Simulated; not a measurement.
# V_O (site 1) in Li2TeO3 (C2/m), charge 0, part 2 of 2

Wanted: the geometry of V_O (site 1) at charge 0 in Li2TeO3 (C2/m), and the states that it brings. We take a cell of 144 host atoms with 1 O taken out.

Plane-wave PAW DFT, PBEsol; relaxation and single points of a defect supercell.

So far: Starting point; Relaxing the atoms, PBEsol.

## Step 3: Levels and charges at this geometry

Level of this step: plane-wave PAW DFT, PBEsol; single point of a neutral defect supercell on the structure relaxed with PBEsol.

This run also reports how far each state near the gap is spread.

The input, q0.point/input.yaml:

```yaml
crystal:
  checkpoint: "../q0.relax_smeared.run"
  host: checkpoint
basis:
  ecutwfc: 420
  xc_grid: 2
hamiltonian:
  xc: pbesol
kpoints:
  mp_grid: { grid: [1, 1, 1] }
scf:
  occupations: { method: fermi_dirac, width: 0.01 }
  max_iter: 100
output:
  forces: true
  eigenvalues: true
  charged_corrections:
    epsilon: [[2.36, 0.0, -0.04], [0.0, 2.1, 0.0], [-0.04, 0.0, 1.6]]
    static_epsilon: [[4.27, 0.0, -0.11], [0.0, 3.21, 0.0], [-0.11, 0.0, 1.8]]
    defect_position: [0.45624, 0.5, 0.140118]
  eigenstates: { localisation: true }
  populations: true
  band_densities: [{ bands: [v1, v1] }, { bands: [c1, c1] }]
  write_density: true
  write_potential: true
  volumetric_format: npy
  elf: true
checkpoint:
  read: "../q0.relax_smeared.run"
  write: "../q0.point.run"
  compress: false
  write_wavefunctions: false
  write_every: 100000
```

Run with:

```
$ dft run input.yaml --threads 4 --pin off --max-ram 15073MiB --backend cpu --events-out ev --progress --plain --runs-dir out
```

Numbers of over 12 decimals in the logs are rounded to 6 here.

The log of the run:

```text
[...]
crystal.checkpoint: the structure is that of <dir>, a `relax` run, at its step 8: its result, under pbesol at a charge of 0 e; 143 atoms read, 0 with a starting moment; crystal.structure_sha256 for this input is
[...]
Crystal: 143 atoms, lattice volume = 3768.217 Å³
Basis set: ecut = 420 eV, 73667 PW (Γ), exchange–correlation on 216×256×180 points (8 copies of the dense FFT grid, shifted against one another)
Bands: 620, of which v1, the nominal top of the filled ones, is band 477 counted from 1 (476 counted from 0)
Symmetry: 1 space group operations
[...]
k-points: 1
[...]
Stability of the state it starts from, as read at its close in the unpolarized treatment: not read negative (Ritz values of 1 − χ₀K, real part plus size of imaginary part, from 1.1 to 1.6, by its mixing steps under no symmetry)
[...]
SCF iter   1: F=—  HF=-215255.381542 eV  |F-HF|=—  |Δ(HF+E_count)|=         —  Δρ=1.14e-6  dr2=4.21e-8  ethr=1.39e-11  ⟨swp⟩=5.0  Hψ=1524  notcnv=0
[...]
SCF iter   2: F=-215255.381542 eV  HF=-215255.381542 eV  |F-HF|=1.69e-9  |Δ(HF+E_count)|=   1.11e-8  Δρ=6.88e-7  dr2=1.60e-8  ethr=4.41e-12  ⟨swp⟩=9.0  Hψ=3408  notcnv=0
SCF 1 converged in 2 iterations: F = -215255.381542 eV  dr2 = 1.60e-8
[...]
WARN: The output density's exchange-correlation potential varies sharply where the density is thin. Do not read a vacuum level from v_tot or v_xc, or from such a field of the output density. [...]
SCF converged after 2 iterations
Free energy (F): -215255.381542 eV
[...]
Internal energy: -215255.381542 eV  (E = F + TS)
E sigma→0 (E₀):  -215255.381542 eV
Fermi energy:    2.237600 eV
[...]
--- Forces (eV/Å), atoms counted from 1 ---
  atom   1  Li    -0.00045099     0.00061691     0.00046622
  atom   2  Li    -0.00052152    -0.00022295    -0.00050514
  [... 15 atoms left out ...]
  atom  18  O      0.00042128    -0.00088406    -0.00076476
  [... 15 atoms left out ...]
  atom  34  Te     0.00056144    -0.00072954     0.00203890
  [... 11 atoms left out ...]
  atom  46  O      0.00139699     0.00142916    -0.00112076
  [... 2 atoms left out ...]
  atom  49  Li     0.00017573     0.00008798     0.00023386
  [... 16 atoms left out ...]
  atom  66  O      0.00126330    -0.00080388    -0.00168215
  atom  67  O      0.00034188     0.00012280     0.00015587
  [... 7 atoms left out ...]
  atom  75  Li     0.00098314    -0.00012780     0.00033025
  [... 6 atoms left out ...]
  atom  82  Te    -0.00375383     0.00115480     0.00084583
  [... 10 atoms left out ...]
  atom  93  O      0.00124643     0.00077458    -0.00201195
  atom  94  O      0.00013947    -0.00004899     0.00039060
  [... 49 atoms left out ...]
  max |Σ_I F_I| component: 7.11e-5 eV/Å
--- Band table (eV) ---
[...]
--- Löwdin populations: 143 sites ---
  site symbol       q [e]
     0     Li      2.2789
     1     Li      2.2799
  [... 15 atoms left out ...]
    17      O      6.9830
  [... 15 atoms left out ...]
    33     Te     14.1652
  [... 11 atoms left out ...]
    45      O      6.9830
  [... 2 atoms left out ...]
    48     Li      2.3028
  [... 16 atoms left out ...]
    65      O      6.9948
    66      O      6.9925
  [... 7 atoms left out ...]
    74     Li      2.3028
  [... 6 atoms left out ...]
    81     Te     15.1042
  [... 10 atoms left out ...]
    92      O      6.9948
    93      O      6.9925
  [... 49 atoms left out ...]
  spilling = 0.009017 (of n_electrons = 954.000000)
--- Band densities, each state counted as filled ---
  window                                       electrons  max residual (eV)  cut levels
  bands: [v1, v1]                               2.000000            8.6e-10           0
  bands: [c1, c1]                               2.000000             1.5e-4           0
```

The job ended after 2.4 min (4 threads of Arm Neoverse N1, shared host; peak memory 5.4 GiB).

From eigenstates.tsv, first k-point; energies on the run's zero. The participation number counts the atoms that a state is spread over, of 143; bands count from 0.

| spin | band | energy (eV) | occupation | participation | largest share on | share |
| --- | --- | --- | --- | --- | --- | --- |
| both | 471 | -0.785 | 2.00 | 39.0 | O110 | 0.06 |
| both | 472 | -0.758 | 2.00 | 66.3 | O70 | 0.03 |
| both | 473 | -0.680 | 2.00 | 48.6 | O64 | 0.03 |
| both | 474 | -0.650 | 2.00 | 32.9 | O134 | 0.08 |
| both | 475 | -0.564 | 2.00 | 54.1 | O134 | 0.06 |
| both | 476 | 1.154 | 2.00 | 3.4 | Te82 | 0.49 |
| both | 477 | 3.321 | 0.00 | 13.9 | Te82 | 0.23 |
| both | 478 | 3.535 | 0.00 | 28.6 | Te82 | 0.14 |
| both | 479 | 3.573 | 0.00 | 9.8 | Te34 | 0.26 |
| both | 480 | 3.622 | 0.00 | 25.7 | Te34 | 0.13 |
| both | 481 | 3.686 | 0.00 | 40.9 | Te59 | 0.08 |

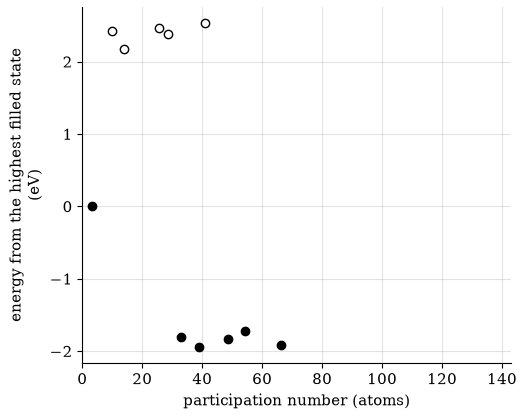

States next to the filling edge at the first k-point: energy against spread. Filled marks are occupied, open marks empty.

Under PBEsol at the zone centre alone, the highest filled state is spread over 3 of 143 atoms, and the lowest empty one, 2.17 eV above it, is spread over 14 of 143 atoms.

Löwdin populations of the atoms near the centre, and their excess over far atoms of the same element, which can also hold differences between inequivalent host sites (the log counts sites from 0):

| atom | distance from the centre (Å) | electrons | excess |
| --- | --- | --- | --- |
| Te82 | 1.58 | 15.104 | 0.960 |
| Li49 | 1.99 | 2.303 | 0.023 |
| Li75 | 1.99 | 2.303 | 0.023 |
| O66 | 2.83 | 6.995 | 0.017 |
| O93 | 2.83 | 6.995 | 0.017 |
| O18 | 3.07 | 6.983 | 0.005 |
| O46 | 3.07 | 6.983 | 0.005 |
| Te34 | 3.26 | 14.165 | 0.021 |

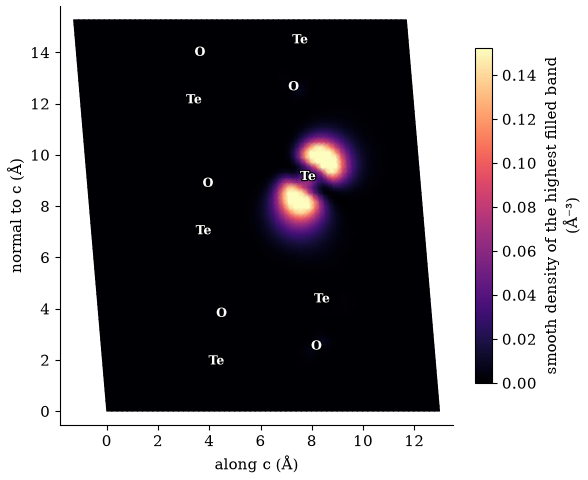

Smooth density of the highest filled band in the ca plane at fractional y = 0.500, through the centre, with atoms of Te and O within 0.45 Å of it.

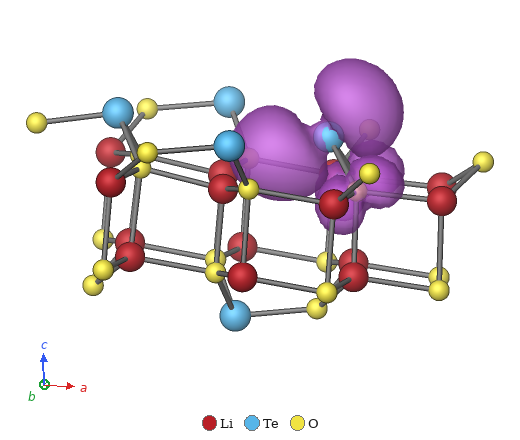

Surface of smooth density of the highest filled band = 0.032 Å⁻³, which holds about 70 % of the integral of its size. Atoms within 5.5 Å of the centre are drawn.

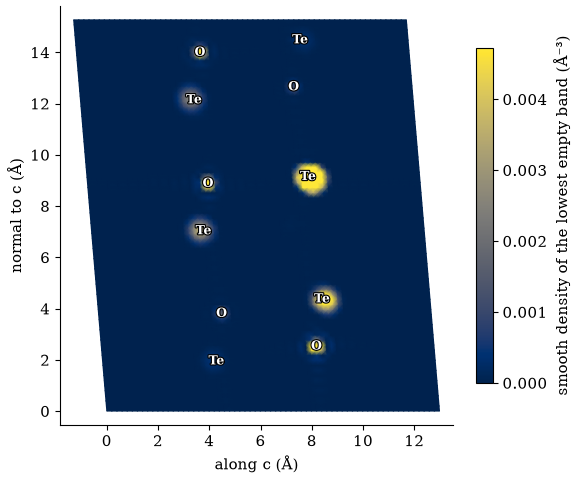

Smooth density of the lowest empty band in the ca plane at fractional y = 0.500, through the centre, with atoms of Te and O within 0.45 Å of it.

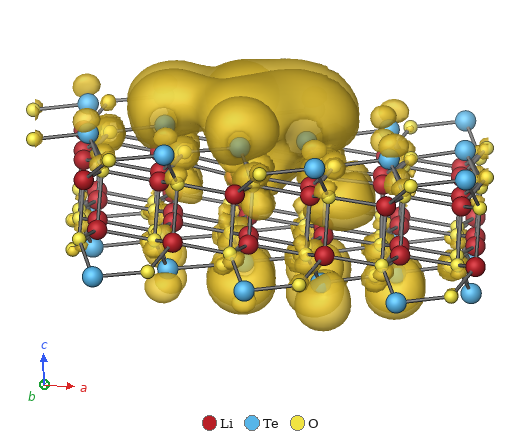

Surface of smooth density of the lowest empty band = 0.0018 Å⁻³, which holds about 70 % of the integral of its size.

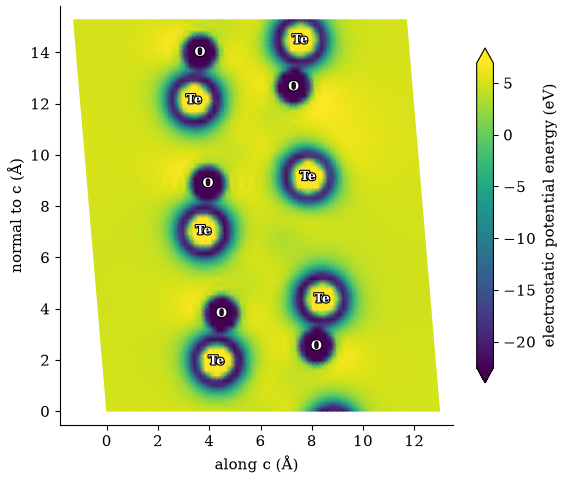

Electrostatic potential energy in the ca plane at fractional y = 0.500, through the centre, with atoms of Te and O within 0.45 Å of it. With pseudopotentials it is smooth inside the atoms' cores, unlike the true potential.

## Step 4: Summary of results

```json
{
  "charge": "0",
  "total moment": "none, the run has no spin polarisation",
  "energy gained in the first finished relaxation of this state as set up": "2.55 eV, from the randomly displaced start",
  "largest displacement from the ideal sites": "0.29 Å",
  "atoms nearest to the centre": "Te 1.58, Li 1.99, Li 1.99, O 2.83, O 2.83, O 3.07, O 3.07 Å",
  "highest filled state at the first k-point": "spread over 3 of 143 atoms",
  "lowest empty state at the first k-point": "2.17 eV above it, spread over 14 of 143 atoms"
}
```

In words: At charge 0 the cell relaxes by 2.55 eV from its start (a figure that depends in part on that start) in its first finished relaxation; after the last one (PBEsol) atoms stand up to 0.29 Å from the ideal sites; at the first k-point the highest filled state is spread over 3 of 143 atoms and the lowest empty one lies 2.17 eV above it. The energy fell by 2.548 eV from the randomly displaced start; against the sites as typed, Te82 ends farthest off, by 0.29 Å, once the mean shift is taken out. Keep in mind: PBEsol makes the gap too small and tends to spread out bound carriers; spin–orbit coupling, which can matter with heavy atoms, is left out.

[Logs are printed without paths, hosts, clocks, repeated set-up lines and the standing remarks that a program may print on its own settings, such as how far it seeks lower states.]

[Hosts, paths, dates, database ids (printed as entryN), source tags and the programs' standing remarks are cut or masked in the printed files.]

[A defect's name tells the site on which it was built; relaxed atoms can leave that site.]

[For some hosts the program warned that the k-mesh of the response run may be too coarse for force constants and the static dielectric constant; such warnings are not shown here.]
